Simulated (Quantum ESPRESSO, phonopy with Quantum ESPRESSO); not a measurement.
# TlCl (Pm-3m): a volume series of phonon spectra, part 6 of 8

Aim: how the vibrations of TlCl shift with volume, and the expansion that follows.

Quantum ESPRESSO 7.5; DFT PBE+D3(BJ), scalar-relativistic, plane waves, GBRV ultrasoft pseudopotentials.

So far. Step 6 (Zone-centre response): The Born charges sum to zero within 0.070 e; the rest is removed before use. Acoustic frequencies in this log differ from zero by the error of the sum rule, which ph.x does not impose. Step 7 (Forces on a displaced cell): At this level the gap is 2.01 eV on the k-mesh of the self-consistent run, which can miss the band edges.

The database entry behind the starting cell differs from later determinations by our own check (0.1 to 0.3 % short, probably kX units), so it need not match the best structure at ambient conditions.

### 9. Phonons, V/V0 1

This step: DFT PBE+D3(BJ), scalar-relativistic, plane waves, GBRV ultrasoft pseudopotentials (phonopy with Quantum ESPRESSO 4.10.0 / 7.5).

Elapsed: 5 min, on 8 threads of AMD EPYC (Zen 3), shared host; 33 min of CPU time.

This step gave:

* point group: m-3m
* highest frequency: 165.8 cm⁻¹
* Debye temperature from the second moment: 156 K
* lowest frequency on the path: 0 cm⁻¹
* zero-point energy: 0.02724 eV/cell
* Γ frequencies: 0, 0, 0, 58.78, 58.78, 58.78 cm⁻¹ (negative: imaginary)

Phonopy, LO-TO term from ph.x's tensors. The phonon branches at the labelled points (cm⁻¹):

| point | branch 1 | branch 2 | branch 3 | branch 4 | branch 5 | branch 6 |
| --- | --- | --- | --- | --- | --- | --- |
| Γ | 0 | 0 | 0 | 59 | 59 | 160 |
| X | 16 | 16 | 73 | 93 | 93 | 166 |
| M | 6 | 46 | 46 | 75 | 99 | 99 |
| Γ | 0 | 0 | 0 | 59 | 59 | 160 |
| R | 48 | 48 | 48 | 140 | 140 | 140 |
| X | 16 | 16 | 73 | 93 | 93 | 166 |
| jump to R | 48 | 48 | 48 | 140 | 140 | 140 |
| M | 6 | 46 | 46 | 75 | 99 | 99 |

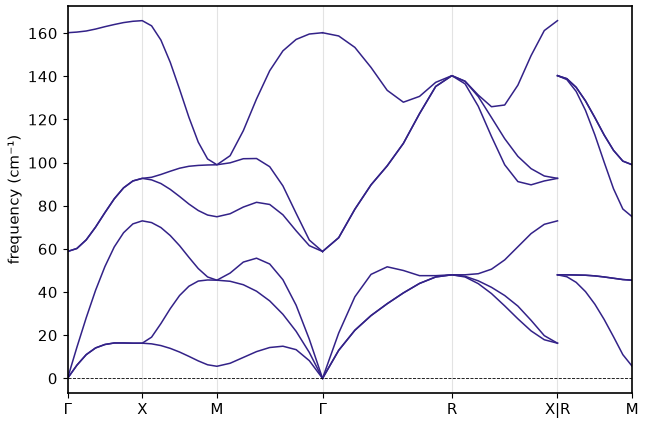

Phonon branches along the path.

Harmonic. Thermo, by row:

```csv
T (K),F_vib (meV/atom),S (J/mol-atom/K),C_V (J/mol-atom/K)
0,13.62,0,0
50,9.96,16.14,17.14
100,-2.26,30.02,22.28
150,-20.38,39.37,23.67
200,-42.64,46.26,24.2
250,-68.07,51.69,24.46
300,-96.05,56.16,24.61
350,-126.2,59.97,24.69
400,-158.1,63.27,24.75
450,-191.7,66.18,24.79
500,-226.7,68.8,24.82
550,-262.9,71.16,24.84
600,-300.4,73.33,24.85
650,-338.9,75.31,24.87
700,-378.4,77.16,24.88
750,-418.9,78.88,24.88
800,-460.1,80.48,24.89
850,-502.2,81.99,24.9
900,-545.1,83.41,24.9
950,-588.7,84.76,24.9
1000,-632.9,86.04,24.91
```

The modes has structure finer than the step of the table below, so its rows give means over 10 cm⁻¹, whole bins alone (the curve runs from -10 to 181 cm⁻¹). Peaks (cm⁻¹: height): Cl 88.3: 0.0694, 100.3: 0.0650, 129.1: 0.0394, 154.3: 0.0211; Tl 17.6: 0.0695, 45.2: 0.0705.

Phonopy on the run's constants, 15x15x15 mesh, Gaussian sigma 2.0 cm⁻¹. Table of modes by wavenumber; means over each step; values in 1/cm⁻¹/cell:

```
wavenumber (cm⁻¹)       Cl       Tl
                0   2.6e-5   4.0e-4
               10   3.9e-4   0.0213
               20   9.3e-4   0.0586
               30   9.6e-4   0.0491
               40  0.00139   0.0593
               50  0.00147   0.0635
               60  0.00203   0.0335
               70  0.00688  0.00901
               80   0.0348   6.4e-4
               90   0.0580   6.3e-4
              100   0.0556  0.00141
              110   0.0294   5.8e-4
              120   0.0280   2.3e-4
              130   0.0332   1.6e-4
              140   0.0179   2.7e-4
              150   0.0157   6.6e-4
              160   0.0129   8.1e-4
              170   6.5e-4   1.4e-5
```

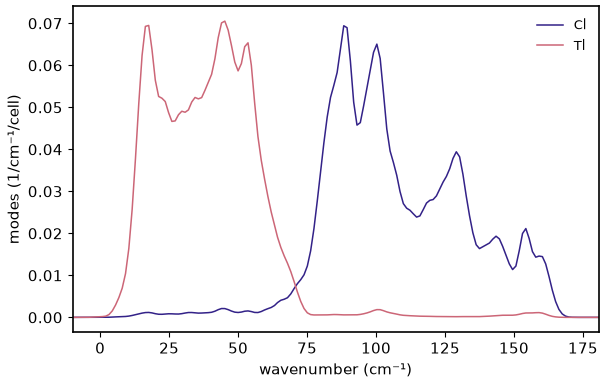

Modes against wavenumber.

No LO-TO term. The modes at Γ (shares of kinetic energy by element, %):

```
mode  frequency (cm⁻¹)  symmetry  Tl %  Cl %
   1               0.0       T1u    85    15
   2               0.0       T1u    85    15
   3               0.0       T1u    85    15
   4              58.8       T1u    15    85
   5              58.8       T1u    15    85
   6              58.8       T1u    15    85
```

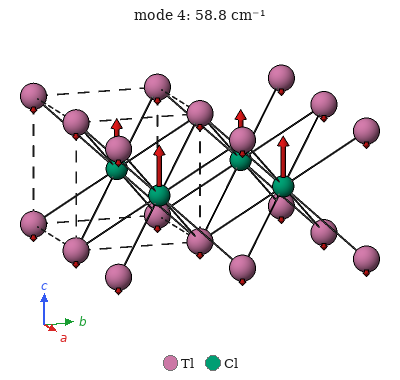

Displacement patterns of mode 4 at Γ; arrows are exaggerated. 2×2×1 cells are drawn. Some periodic images of atoms are drawn too.

No mode is imaginary beyond numerical noise along the path.

The time given is that of the 2 pw.x runs on displaced cells behind this step.

The supercell is 7.6 Å across at its narrowest and was not tested against a larger one: only its own wavevectors are exact, and acoustic branches between them, with the entropy at low temperature, can be off.

### 10. Self-consistent run, V/V0 1.015

A tight ground state at this cell gives the energy of this member; its pressure is the stress at this cutoff, which can carry an offset from the finite basis.

This step: DFT PBE+D3(BJ), scalar-relativistic, plane waves, GBRV ultrasoft pseudopotentials (Quantum ESPRESSO 7.5).

System of this step: TlCl. It takes space group Pm-3m (No. 221, cubic). Conventional cell: a = 3.817 Å, b = 3.817 Å, c = 3.817 Å, α = 90.00°, β = 90.00°, γ = 90.00°. Nearest to Tl lie 8 Cl at 3.31 Å. Cl has 8 Tl at 3.31 Å nearest. Farther neighbours and most contacts between anions are not listed.

File scf.in:

```
&CONTROL
  calculation = 'scf'
  prefix      = 'x'
  outdir      = './tmp'
  pseudo_dir  = './pseudo'
  tprnfor     = .true.
  tstress     = .true.
/
&SYSTEM
  ibrav           = 0
  nat             = 2
  ntyp            = 2
  ecutwfc         = 40.0
  ecutrho         = 240.0
  occupations     = 'fixed'
  nbnd            = 12
  vdw_corr        = 'grimme-d3'
  dftd3_version   = 4
  dftd3_threebody = .false.
/
&ELECTRONS
  conv_thr         = 1.0d-12
  mixing_beta      = 0.7
  electron_maxstep = 100
/
ATOMIC_SPECIES
 Tl    204.3800  Tl.upf
 Cl     35.4500  Cl.upf
CELL_PARAMETERS angstrom
     3.816941125    0.000000000    0.000000000
     0.000000000    3.816941125    0.000000000
     0.000000000    0.000000000    3.816941125
ATOMIC_POSITIONS crystal
 Tl     0.000000000   0.000000000   0.000000000
 Cl     0.500000000   0.500000000   0.500000000
K_POINTS automatic
 8 8 8 0 0 0
```

Command:

```console
OMP_NUM_THREADS=1 mpirun -n 8 pw.x -nk 8 -in scf.in > scf.out
```

What it wrote:

```text
[banner, memory and clock lines left out]
Program PWSCF v.7.5

     Message from routine setup:
     using ibrav=0 with symmetry is DISCOURAGED, use correct ibrav instead

     G-vector sticks info

     bravais-lattice index     =            0
     lattice parameter (alat)  =       7.2130  a.u.
     unit-cell volume          =     375.2693 (a.u.)^3
     number of atoms/cell      =            2
     number of atomic types    =            2
     number of electrons       =        20.00
[...]
Total force =     0.000000     Total SCF correction =     0.000000

     Computing stress (Cartesian axis) and pressure

     negative rho (up, down):  6.766E-02 0.000E+00
          total   stress  (Ry/bohr**3)                   (kbar)     P=       -3.99
  -0.00002713   0.00000000   0.00000000           -3.99        0.00        0.00
   0.00000000  -0.00002713   0.00000000            0.00       -3.99        0.00
   0.00000000   0.00000000  -0.00002713            0.00        0.00       -3.99

     XML data file, charge density, pseudopotentials, collected wavefunctions
[key lines of the parts left out:]
!    total energy              =    -178.43602991 Ry
convergence has been achieved in  14 iterations
```

Wall time 12 s (8 MPI ranks).

At this level the gap is 2.05 eV on the k-mesh of the self-consistent run, which can miss the band edges.

### 11. Ph1.015 field d3hess

File d3hess.in:

```
&INPUT
  prefix = 'x'
  outdir = './tmp'
  step   = 0.001
/
```

Command:

```console
d3hess.x -in d3hess.in > d3hess.out
```

What it wrote:

```text
[banner, memory and clock lines left out]
Program d3hess v.7.5

     ./tmp/x.save/

     IMPORTANT: XC functional enforced from input :
     Exchange-correlation= PBE
                           (   1   4   3   4   0   0   0)
     Any further DFT definition will be discarded
     Please, verify this is what you really want

     G-vector sticks info

     Check: negative core charge=   -0.000006

     negative rho (up, down):  6.766E-02 0.000E+00

     Differentiation step:           0.001000000000
     DFT-D3 version:    4
     DFT-D3 threebody: F
[...]
|H(unit cell)| =   1.1974180990116267E-006
[...]
|H(unit cell)| =   1.1974180990074870E-006
     Displacement step:    2   3  -1

 |G(force)| =   4.6775144322943425E-003  supercell gradient
 |G(force)| =   6.2207818973099030E-007  supercell gradient for atoms in the unit cell
 |G(force)| =   6.2207818973099030E-007  unit cell gradient
     Displacement step:    2   3   1

 |G(force)| =   4.6825555511256214E-003  supercell gradient
 |G(force)| =   5.9038106434290172E-007  supercell gradient for atoms in the unit cell
 |G(force)| =   5.9038106434290172E-007  unit cell gradient
 |H(unit cell)| =   1.1974180990079198E-006

     Writing Hessian on file: ./tmp/x.hess
```

Run time: 4.6 s. Hardware: 1 thread.

### 12. Zone-centre response

In a polar crystal the Born charges and ε∞ give the long-range dipole term that a finite supercell misses. They are those of this k-mesh and were not tested on a denser one; where the gap is small they converge slowly, and the LO modes with them.

File ph.in:

```
phonons
&INPUTPH
  prefix = 'x'
  outdir = './tmp'
  fildyn = 'x.dyn'
  tr2_ph = 1.0d-18
  epsil  = .true.
/
0.000000000 0.000000000 0.000000000
```

scf.in is that of step 10.

Command:

```console
OMP_NUM_THREADS=1 mpirun -n 8 ph.x -nk 8 -in ph.in > ph.out
```

What it wrote:

```text
[banner, memory and clock lines left out]
Program PHONON v.7.5

     ./tmp/x.save/

     IMPORTANT: XC functional enforced from input :
     Exchange-correlation= PBE
                           (   1   4   3   4   0   0   0)
     Any further DFT definition will be discarded
     Please, verify this is what you really want

     G-vector sticks info

     Check: negative core charge=   -0.000006

     negative rho (up, down):  6.766E-02 0.000E+00
     Reading collected, re-writing distributed wavefunctions in ./tmp/

     Number and degeneracy of irreps per q-point
[...]
freq (    1) =      -0.379968 [THz] =     -12.674371 [cm-1]
     freq (    2) =      -0.379968 [THz] =     -12.674371 [cm-1]
     freq (    3) =      -0.379968 [THz] =     -12.674371 [cm-1]
     freq (    4) =       1.680696 [THz] =      56.061992 [cm-1]
     freq (    5) =       1.680696 [THz] =      56.061992 [cm-1]
     freq (    6) =       1.680696 [THz] =      56.061992 [cm-1]
 **************************************************************************

     Mode symmetry, O_h (m-3m)  point group:

     freq (   1-   3) =        -12.7  [cm-1]   --> T_1u G_15  G_4- I
     freq (   4-   6) =         56.1  [cm-1]   --> T_1u G_15  G_4- I
```

Wall time 2.2 min (8 MPI ranks).

The Born charges sum to zero within 0.070 e; the rest is removed before use. Acoustic frequencies in this log differ from zero by the error of the sum rule, which ph.x does not impose.

### 13. A displaced supercell

One atom (for the harmonic constants) or a pair of atoms (for the cubic ones) is moved by a few hundredths of an ångström; the forces on all atoms give a column of force constants. The threshold is tight because the forces are small.

System of this step: TlCl. It takes space group P4mm (No. 99, tetragonal). The conventional cell has a = 7.634 Å, b = 7.634 Å, c = 7.634 Å, α = 90.00°, β = 90.00°, γ = 90.00°. Tl has 8 Cl at 3.29 to 3.32 Å nearest. Nearest to Tl lie 8 Cl at 3.31 Å. Tl has 8 Cl at 3.31 Å nearest. Nearest to Tl lie 8 Cl at 3.31 Å. Farther neighbours and most contacts between anions are not listed.

File disp-00001.in:

```
&CONTROL
  calculation = 'scf'
  prefix      = 'x'
  outdir      = './tmp'
  pseudo_dir  = './pseudo'
  tprnfor     = .true.
  disk_io     = 'none'
/
&SYSTEM
  ibrav           = 0
  nat             = 16
  ntyp            = 2
  ecutwfc         = 40.0
  ecutrho         = 240.0
  occupations     = 'fixed'
  nbnd            = 82
  vdw_corr        = 'grimme-d3'
  dftd3_version   = 4
  dftd3_threebody = .false.
/
&ELECTRONS
  conv_thr         = 1.0d-11
  mixing_beta      = 0.7
  electron_maxstep = 100
/
ATOMIC_SPECIES
 Tl    204.3800  Tl.upf
 Cl     35.4500  Cl.upf
CELL_PARAMETERS angstrom
     7.633882249    0.000000000    0.000000000
     0.000000000    7.633882249    0.000000000
     0.000000000    0.000000000    7.633882249
ATOMIC_POSITIONS crystal
 Tl     0.002619899   0.000000000   0.000000000
 Tl     0.500000000   0.000000000   0.000000000
 Tl     0.000000000   0.500000000   0.000000000
 Tl     0.500000000   0.500000000   0.000000000
 Tl     0.000000000   0.000000000   0.500000000
 Tl     0.500000000   0.000000000   0.500000000
 Tl     0.000000000   0.500000000   0.500000000
 Tl     0.500000000   0.500000000   0.500000000
 Cl     0.250000000   0.250000000   0.250000000
 Cl     0.750000000   0.250000000   0.250000000
 Cl     0.250000000   0.750000000   0.250000000
 Cl     0.750000000   0.750000000   0.250000000
 Cl     0.250000000   0.250000000   0.750000000
 Cl     0.750000000   0.250000000   0.750000000
 Cl     0.250000000   0.750000000   0.750000000
 Cl     0.750000000   0.750000000   0.750000000
K_POINTS automatic
 3 3 3 0 0 0
```

Command:

```console
OMP_NUM_THREADS=1 mpirun -n 4 pw.x -nk 4 -in disp-00001.in > disp-00001.out
```

What it wrote:

```text
[banner, memory and clock lines left out]
Program PWSCF v.7.5

     Message from routine setup:
     using ibrav=0 with symmetry is DISCOURAGED, use correct ibrav instead

     G-vector sticks info

     bravais-lattice index     =            0
     lattice parameter (alat)  =      14.4259  a.u.
     unit-cell volume          =    3002.1540 (a.u.)^3
     number of atoms/cell      =           16
     number of atomic types    =            2
     number of electrons       =       160.00
[...]
atom    1 type  1   force =    -0.00095561    0.00000000    0.00000000
     atom    2 type  1   force =     0.00086033    0.00000000    0.00000000
     atom    3 type  1   force =    -0.00025312    0.00000000    0.00000000
[...]
atom   15 type  2   force =     0.00003227   -0.00005159   -0.00005159
     atom   16 type  2   force =     0.00002668    0.00004893    0.00004893

     Total force =     0.001400     Total SCF correction =     0.000002
     Message from routine punch:
     Nothing written, as per user request (disk_io='none')
[key lines of the parts left out:]
!    total energy              =   -1427.48807221 Ry
convergence has been achieved in  16 iterations
```

The job ended after 5.1 min (4 MPI ranks).

### 14. Lattice dynamics at this volume, V/V0 1.015

This step: DFT PBE+D3(BJ), scalar-relativistic, plane waves, GBRV ultrasoft pseudopotentials (phonopy with Quantum ESPRESSO 4.10.0 / 7.5).

Elapsed: 5.8 min, on 8 threads; 34 min of CPU time.

Phonopy, LO-TO term from ph.x's tensors. Phonon branches along the path, in cm⁻¹:

```csv
point,branch 1,branch 2,branch 3,branch 4,branch 5,branch 6
Γ,0,0,0,54,54,158
X,13,13,72,89,89,153
M,-10,46,46,71,96,96
Γ,0,0,0,54,54,158
R,47,47,47,137,137,137
X,13,13,72,89,89,153
jump to R,47,47,47,137,137,137
M,-10,46,46,71,96,96
```

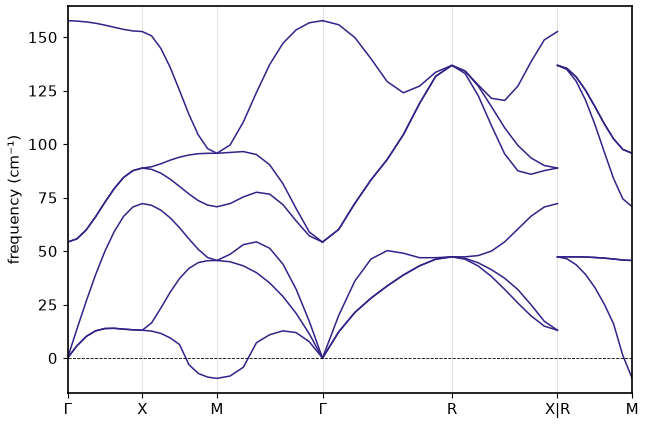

Phonon branches along the path.

The lowest frequency on the path is -9.5 cm⁻¹, so the cell is unstable here and gives no valid free energy. The highest zone-centre mode (no LO–TO term) moved by -7.8 % for a volume change of +1.5 %.

The time given is that of the 2 pw.x runs on displaced cells behind this step.

### 15. Self-consistent run, V/V0 0.985

A tight ground state at this cell gives the energy of this member; its pressure is the stress at this cutoff, which can carry an offset from the finite basis.

This step: DFT PBE+D3(BJ), scalar-relativistic, plane waves, GBRV ultrasoft pseudopotentials (Quantum ESPRESSO 7.5).

System of this step: TlCl. It takes space group Pm-3m (No. 221, cubic). Conventional cell: a = 3.779 Å, b = 3.779 Å, c = 3.779 Å, α = 90.00°, β = 90.00°, γ = 90.00°. Nearest to Tl lie 8 Cl at 3.27 Å. Nearest to Cl lie 8 Tl at 3.27 Å. Farther neighbours and most contacts between anions are not listed.

Changes to scf.in since step 12:

```diff
@@ -29,5 +29,5 @@
 CELL_PARAMETERS angstrom
-     3.816941125    0.000000000    0.000000000
-     0.000000000    3.816941125    0.000000000
-     0.000000000    0.000000000    3.816941125
+     3.778959091    0.000000000    0.000000000
+     0.000000000    3.778959091    0.000000000
+     0.000000000    0.000000000    3.778959091
 ATOMIC_POSITIONS crystal
```

Command:

```console
OMP_NUM_THREADS=1 mpirun -n 8 pw.x -nk 8 -in scf.in > scf.out
```

What it wrote:

```text
[banner, memory and clock lines left out]
Program PWSCF v.7.5

     Message from routine setup:
     using ibrav=0 with symmetry is DISCOURAGED, use correct ibrav instead

     G-vector sticks info

     bravais-lattice index     =            0
     lattice parameter (alat)  =       7.1412  a.u.
     unit-cell volume          =     364.1776 (a.u.)^3
     number of atoms/cell      =            2
     number of atomic types    =            2
     number of electrons       =        20.00
[...]
Total force =     0.000000     Total SCF correction =     0.000000

     Computing stress (Cartesian axis) and pressure

     negative rho (up, down):  6.747E-02 0.000E+00
          total   stress  (Ry/bohr**3)                   (kbar)     P=        3.00
   0.00002042   0.00000000   0.00000000            3.00        0.00        0.00
   0.00000000   0.00002042   0.00000000            0.00        3.00        0.00
   0.00000000   0.00000000   0.00002042            0.00        0.00        3.00

     XML data file, charge density, pseudopotentials, collected wavefunctions
[key lines of the parts left out:]
!    total energy              =    -178.43549375 Ry
convergence has been achieved in  14 iterations
```

Run time: 11 s. Hardware: 8 MPI ranks.

The run ends at a pressure of 0.30 GPa.

### 16. Ph0.985 field d3hess

d3hess.in is that of step 11.

Command:

```console
d3hess.x -in d3hess.in > d3hess.out
```

What it wrote:

```text
[banner, memory and clock lines left out]
Program d3hess v.7.5

     ./tmp/x.save/

     IMPORTANT: XC functional enforced from input :
     Exchange-correlation= PBE
                           (   1   4   3   4   0   0   0)
     Any further DFT definition will be discarded
     Please, verify this is what you really want

     G-vector sticks info

     Check: negative core charge=   -0.000006

     negative rho (up, down):  6.747E-02 0.000E+00

     Differentiation step:           0.001000000000
     DFT-D3 version:    4
     DFT-D3 threebody: F
[...]
|H(unit cell)| =   3.6998336508449631E-007
[...]
|H(unit cell)| =   3.6998336508771091E-007
     Displacement step:    2   3  -1

 |G(force)| =   6.3885491780720227E-003  supercell gradient
 |G(force)| =   2.0637929995466947E-007  supercell gradient for atoms in the unit cell
 |G(force)| =   2.0637929995466947E-007  unit cell gradient
     Displacement step:    2   3   1

 |G(force)| =   6.3895225381744277E-003  supercell gradient
 |G(force)| =   1.7782016689158199E-007  supercell gradient for atoms in the unit cell
 |G(force)| =   1.7782016689158199E-007  unit cell gradient
 |H(unit cell)| =   3.6998336508933165E-007

     Writing Hessian on file: ./tmp/x.hess
```

Wall time 4.7 s (1 thread).

### 17. Born charges and dielectric tensor

In a polar crystal the Born charges and ε∞ give the long-range dipole term that a finite supercell misses. They are those of this k-mesh and were not tested on a denser one; where the gap is small they converge slowly, and the LO modes with them.

ph.in is that of step 12.

scf.in is that of step 15.

Command:

```console
OMP_NUM_THREADS=1 mpirun -n 8 ph.x -nk 8 -in ph.in > ph.out
```

What it wrote:

```text
[banner, memory and clock lines left out]
Program PHONON v.7.5

     ./tmp/x.save/

     IMPORTANT: XC functional enforced from input :
     Exchange-correlation= PBE
                           (   1   4   3   4   0   0   0)
     Any further DFT definition will be discarded
     Please, verify this is what you really want

     G-vector sticks info

     Check: negative core charge=   -0.000006

     negative rho (up, down):  6.747E-02 0.000E+00
     Reading collected, re-writing distributed wavefunctions in ./tmp/

     Number and degeneracy of irreps per q-point
[...]
freq (    1) =      -0.348704 [THz] =     -11.631503 [cm-1]
     freq (    2) =      -0.348704 [THz] =     -11.631503 [cm-1]
     freq (    3) =      -0.348704 [THz] =     -11.631503 [cm-1]
     freq (    4) =       1.952403 [THz] =      65.125160 [cm-1]
     freq (    5) =       1.952403 [THz] =      65.125160 [cm-1]
     freq (    6) =       1.952403 [THz] =      65.125160 [cm-1]
 **************************************************************************

     Mode symmetry, O_h (m-3m)  point group:

     freq (   1-   3) =        -11.6  [cm-1]   --> T_1u G_15  G_4- I
     freq (   4-   6) =         65.1  [cm-1]   --> T_1u G_15  G_4- I
```

It took 2.5 min on 8 MPI ranks; 16 min of CPU time.

The Born charges sum to zero within 0.070 e; the rest is removed before use. Acoustic frequencies in this log differ from zero by the error of the sum rule, which ph.x does not impose.

(Part 6 of 8 ends here.)

[Logs are printed without paths, hosts, clocks, repeated set-up lines and the standing remarks that a program may print on its own settings, such as how far it seeks lower states.]

[Hosts, paths, dates, database ids (printed as entryN), source tags and the programs' standing remarks are cut or masked in the printed files.]

[A step with changed settings may run another functional than the one named; its input shows which.]

[Of the runs on displaced cells, only some may be shown.]
